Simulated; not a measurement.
# CH₆NOSc: a spread of methods and bases, part 2 of 2

Gaussian basis; the settings change from run to run.

### 7 MP2/def2-TZVPP

This run has multiplicity 3.

File in.yaml:

```yaml
crystal:
  periodic: [false, false, false]
  atoms:
    - {symbol: C, position_ang: [-1.561043, 0.767268, -0.391719]}
    - {symbol: Sc, position_ang: [0.477159, -0.038721, -0.132229]}
    - {symbol: N, position_ang: [0.780608, -1.327846, 1.343863]}
    - {symbol: O, position_ang: [1.877643, 0.479824, -1.251749]}
    - {symbol: H, position_ang: [-1.873316, 0.826256, -1.442073]}
    - {symbol: H, position_ang: [-1.649060, 1.786950, 0.008997]}
    - {symbol: H, position_ang: [-2.312764, 0.162193, 0.132848]}
    - {symbol: H, position_ang: [1.646230, -1.782704, 1.604036]}
    - {symbol: H, position_ang: [0.065897, -1.652781, 1.984832]}
    - {symbol: H, position_ang: [2.548647, 0.779570, -1.856805]}
basis:
  gaussian: {orbitals: def2-TZVPP}
magnetization: {spin_polarized: true, initial_magnetization: 2}
hamiltonian: {xc: {name: HF}}
correlation: {method: mp2}
output: {forces: true}
```

On the command line:

```
$ dft run in.yaml --threads 4 --pin off --events-out ev --progress --plain --max-ram 10444MiB
```

The program printed, shortened:

```text
Functional definition: HF
  name "HF"
  cite "Fock, Z. Phys. 61, 126 (1930) doi:10.1007/BF01340294"
  parent pbe
[...]
1467 factors; integrals over basis functions are off by at most 1.2e-3 eV
[...]
mean field -25320.01321040 eV, -930.4933229608 hartree, gradient 8.7e-6 eV, S^2 2.013531; 9 other end points of the search recorded, 0 dependent functions left out
8 core orbitals not correlated: weight in the atoms' cores, before any rotation towards them, 1.000 or more for the frozen orbitals, at most 0.000 for the correlated occupied ones
reference -25320.01321040 eV, -930.4933229608 hartree; 17, 15 occupied and 216, 218 virtual orbitals, 1467 factors
second order -24.95284984 eV of doubles, -0.00000000 eV of singles
[...]
Total energy: -25344.96606024 eV, -931.4103232789 hartree
Atom 0 at    -1.561043     0.767268    -0.391719 Å, force    -5.081480     2.026036    -0.627090 eV/Å
Atom 1 at     0.477159    -0.038721    -0.132229 Å, force     1.696116    -0.580855     0.113582 eV/Å
Atom 2 at     0.780608    -1.327846     1.343863 Å, force    -0.102920    -0.092234     0.169696 eV/Å
Atom 3 at     1.877643     0.479824    -1.251749 Å, force    -0.122094     0.122277    -0.090126 eV/Å
Atom 4 at    -1.873316     0.826256    -1.442073 Å, force     1.124942    -0.550633    -0.090900 eV/Å
Atom 5 at    -1.649060     1.786950     0.008997 Å, force     1.259405    -0.225443     0.296216 eV/Å
Atom 6 at    -2.312764     0.162193     0.132848 Å, force     1.063336    -0.605613     0.186075 eV/Å
Atom 7 at     1.646230    -1.782704     1.604036 Å, force    -0.039089    -0.004332     0.025193 eV/Å
Atom 8 at     0.065897    -1.652781     1.984832 Å, force     0.099090    -0.066385     0.031867 eV/Å
Atom 9 at     2.548647     0.779570    -1.856805 Å, force     0.102695    -0.022818    -0.014512 eV/Å
Dipole moment:    -0.916909     0.443994    -0.149351 e Å
```

Run time: 33 s. Hardware: 4 threads of Arm Neoverse V1, shared host; peak memory 1 GiB.

Largest force 5.506 eV/Å, dipole 4.95 D, ⟨S²⟩ 2.014.

### 8 HSE06/aug-cc-pVDZ

Options: atoms shaken by 0.08 Å, D3(BJ) with three-body dispersion.

File in.yaml:

```yaml
crystal:
  periodic: [false, false, false]
  atoms:
    - {symbol: C, position_ang: [-1.503216, 0.639375, -0.427061]}
    - {symbol: Sc, position_ang: [0.376732, -0.013025, -0.126054]}
    - {symbol: N, position_ang: [0.819353, -1.280931, 1.574332]}
    - {symbol: O, position_ang: [1.903155, 0.407904, -1.331181]}
    - {symbol: H, position_ang: [-1.885613, 0.818994, -1.328109]}
    - {symbol: H, position_ang: [-1.723659, 1.755137, 0.070379]}
    - {symbol: H, position_ang: [-2.258847, 0.009986, 0.096486]}
    - {symbol: H, position_ang: [1.634352, -1.646988, 1.507802]}
    - {symbol: H, position_ang: [0.108365, -1.619808, 1.936392]}
    - {symbol: H, position_ang: [2.510225, 0.792081, -1.743110]}
basis:
  gaussian: {orbitals: aug-cc-pVDZ}
hamiltonian: {xc: {name: HSE06}, dispersion: d3bjatm}
```

Same command.

The program printed, shortened:

```text
Functional definition: HSE06
  name "HSE06"
  cite "Heyd, Scuseria & Ernzerhof, J. Chem. Phys. 118, 8207 (2003) doi:10.1063/1.1564060"
  cite "Krukau, Vydrov, Izmaylov & Scuseria, J. Chem. Phys. 125, 224106 (2006) doi:10.1063/1.2404663"
  cite "Heyd & Scuseria, J. Chem. Phys. 120, 7274 (2004) doi:10.1063/1.1668634"
  cite "Ernzerhof & Perdew, J. Chem. Phys. 109, 3313 (1998) doi:10.1063/1.476928"
  cite "Perdew, Burke & Ernzerhof, Phys. Rev. Lett. 77, 3865 (1996) doi:10.1103/PhysRevLett.77.3865"
  parent pbe
[...]
  # The whole range is PBE's own exchange, as in plane waves. The composition of these papers is wPBEh.
[...]
1673 factors; their error is unknown
246 factors; integrals over basis functions are off by at most 1.7e-6 eV
[...]
mean field -25361.56058287 eV, -932.0201607374 hartree, gradient 8.0e-5 eV, S^2 0.000000; 0 other end points of the search recorded, 0 dependent functions left out
reference -25361.56066721 eV, -932.0201638366 hartree; 24, 24 occupied and 158, 158 virtual orbitals, 1673 factors
Total energy: -25361.67591312 eV, -932.0243990457 hartree
```

It took 3.4 s on 4 threads of Arm Neoverse V1, shared host; peak memory 0.41 GiB.

### 9 RPBE/def2-SVP

Set apart from the defaults: coordinates scaled by 1.05, D4 dispersion.

File in.yaml:

```yaml
crystal:
  periodic: [false, false, false]
  atoms:
    - {symbol: C, position_ang: [-1.639095, 0.805631, -0.411305]}
    - {symbol: Sc, position_ang: [0.501017, -0.040657, -0.138841]}
    - {symbol: N, position_ang: [0.819638, -1.394238, 1.411056]}
    - {symbol: O, position_ang: [1.971525, 0.503816, -1.314337]}
    - {symbol: H, position_ang: [-1.966982, 0.867569, -1.514176]}
    - {symbol: H, position_ang: [-1.731513, 1.876298, 0.009447]}
    - {symbol: H, position_ang: [-2.428402, 0.170303, 0.139490]}
    - {symbol: H, position_ang: [1.728541, -1.871839, 1.684238]}
    - {symbol: H, position_ang: [0.069191, -1.735420, 2.084073]}
    - {symbol: H, position_ang: [2.676079, 0.818549, -1.949645]}
basis:
  gaussian: {orbitals: def2-SVP}
hamiltonian: {xc: {name: RPBE}, dispersion: d4}
output: {forces: true}
```

The command is unchanged.

The program printed, shortened:

```text
Functional definition: RPBE
  name "RPBE"
  cite "Hammer, Hansen & Nørskov, Phys. Rev. B 59, 7413 (1999) doi:10.1103/PhysRevB.59.7413"
  cite "Perdew, Burke & Ernzerhof, Phys. Rev. Lett. 77, 3865 (1996) doi:10.1103/PhysRevLett.77.3865"
[...]
1203 factors; their error is unknown
[...]
mean field -25366.21271446 eV, -932.1911234198 hartree, gradient 2.2e-5 eV, S^2 0.000000; 0 other end points of the search recorded, 0 dependent functions left out
[...]
reference -25366.21279845 eV, -932.1911265064 hartree; 24, 24 occupied and 79, 79 virtual orbitals, 1203 factors
Total energy: -25366.67610761 eV, -932.2081528041 hartree
Atom 0 at    -1.639095     0.805631    -0.411305 Å, force    -0.241463     0.105939    -0.013743 eV/Å
Atom 1 at     0.501017    -0.040657    -0.138841 Å, force     0.882857    -0.147649    -0.118263 eV/Å
Atom 2 at     0.819638    -1.394238     1.411056 Å, force    -0.048662     0.073439    -0.074713 eV/Å
Atom 3 at     1.971525     0.503816    -1.314337 Å, force    -0.367073    -0.092168     0.234367 eV/Å
Atom 4 at    -1.966982     0.867569    -1.514176 Å, force     0.285269    -0.050756     0.995088 eV/Å
Atom 5 at    -1.731513     1.876298     0.009447 Å, force     0.070007    -0.955426    -0.379132 eV/Å
Atom 6 at    -2.428402     0.170303     0.139490 Å, force     0.698032     0.577977    -0.496233 eV/Å
Atom 7 at     1.728541    -1.871839     1.684238 Å, force    -1.150286     0.562148    -0.295188 eV/Å
Atom 8 at     0.069191    -1.735420     2.084073 Å, force     0.955826     0.383443    -0.794835 eV/Å
Atom 9 at     2.676079     0.818549    -1.949645 Å, force    -1.084509    -0.456947     0.942653 eV/Å
Dipole moment:     0.343234    -0.129210     0.031414 e Å
```

Run time: 1.2 s. Hardware: 4 threads of Arm Neoverse V1, shared host.

Largest force 1.508 eV/Å, dipole 1.77 D.

### 10 wB97X/def2-SVPD

Options: multiplicity 3, atoms shaken by 0.15 Å, a grid of angular degree 23, high accuracy.

File in.yaml:

```yaml
crystal:
  periodic: [false, false, false]
  atoms:
    - {symbol: C, position_ang: [-1.552574, 0.572103, -0.384572]}
    - {symbol: Sc, position_ang: [0.446381, -0.028093, -0.173603]}
    - {symbol: N, position_ang: [0.822039, -1.572455, 1.093176]}
    - {symbol: O, position_ang: [1.702686, 0.532757, -1.182374]}
    - {symbol: H, position_ang: [-1.801995, 0.709034, -1.307085]}
    - {symbol: H, position_ang: [-1.694266, 1.870573, -0.051402]}
    - {symbol: H, position_ang: [-2.450513, 0.501496, 0.187560]}
    - {symbol: H, position_ang: [1.712189, -2.042991, 1.646753]}
    - {symbol: H, position_ang: [0.135647, -1.762745, 1.759227]}
    - {symbol: H, position_ang: [2.601297, 0.818253, -1.991434]}
basis:
  gaussian: {orbitals: def2-SVPD, final_grid: {core_spheres: 8, valence_spheres: 7, degree: 23}}
magnetization: {spin_polarized: true, initial_magnetization: 2}
hamiltonian: {xc: {name: wB97X}}
accuracy: high
```

The command is unchanged.

The program printed, shortened:

```text
Functional definition: wB97X
  name "wB97X"
  cite "Chai & Head-Gordon, J. Chem. Phys. 128, 084106 (2008) doi:10.1063/1.2834918"
  cite "Becke, J. Chem. Phys. 107, 8554 (1997) doi:10.1063/1.475007"
[...]
  # The coefficients of nought are those of the uniform gas.
[...]
      + exact_x_lr(omega)
[...]
      + integral(e_c_pw_opposite_spin*poly(b97_u_opposite, 1, cos1, cos2, cos3, cos4))
3061 factors; integrals over basis functions are off by at most 4.5e-9 eV
593 factors; integrals over basis functions are off by at most 2.0e-9 eV
[...]
mean field -25359.60437645 eV, -931.9482714771 hartree, gradient 1.0e-7 eV, S^2 2.005083; 6 other end points of the search recorded, 0 dependent functions left out
reference -25359.60437600 eV, -931.9482714608 hartree; 25, 23 occupied and 120, 122 virtual orbitals, 3061 factors
Total energy: -25359.60437600 eV, -931.9482714608 hartree
```

Run time: 14 s. Hardware: 4 threads of Arm Neoverse V1, shared host; peak memory 0.97 GiB.

⟨S²⟩ 2.005.

### 11 The runs in one table

```csv
level,charge,multiplicity,geometry,functions,energy (eV),time
revPBE/cc-pVTZ-DK,1,2,relaxed,242,-25464.625,30 s
wB97X-V/def2-TZVPD,-1,2,relaxed,216,-25371.736,27 s
HSE06/def2-mTZVP,0,1,relaxed,113,-25364.775,1.4 s
PBE0/STO-3G,1,2,scaled,39,-25078.915,1.6 s
wB97/def2-mTZVPP,-1,2,relaxed,130,-25375.011,12 s
MP2/def2-TZVPP,0,3,relaxed,241,-25344.966,33 s
HSE06/aug-cc-pVDZ,0,1,shaken,182,-25361.676,3.4 s
RPBE/def2-SVP,0,1,scaled,103,-25366.676,1.2 s
wB97X/def2-SVPD,0,3,shaken,145,-25359.604,14 s
```

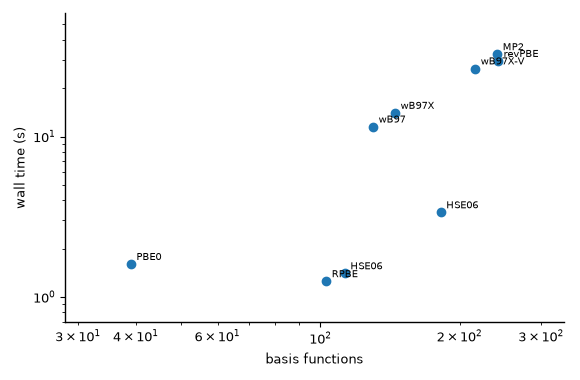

Wall time against the number of basis functions (shared host).

### 12 Summary of results

This closing draws on all 2 parts.

| quantity | value |
| --- | --- |
| runs | 9 |
| quickest | RPBE/def2-SVP, 1.2 s |
| slowest | MP2/def2-TZVPP, 33 s |

The runs differ in state or geometry as well as level, so their energies can't be set against each other. MP2/def2-TZVPP took 26 times as long as RPBE/def2-SVP. The jobs differ in tasks and options as well as level.
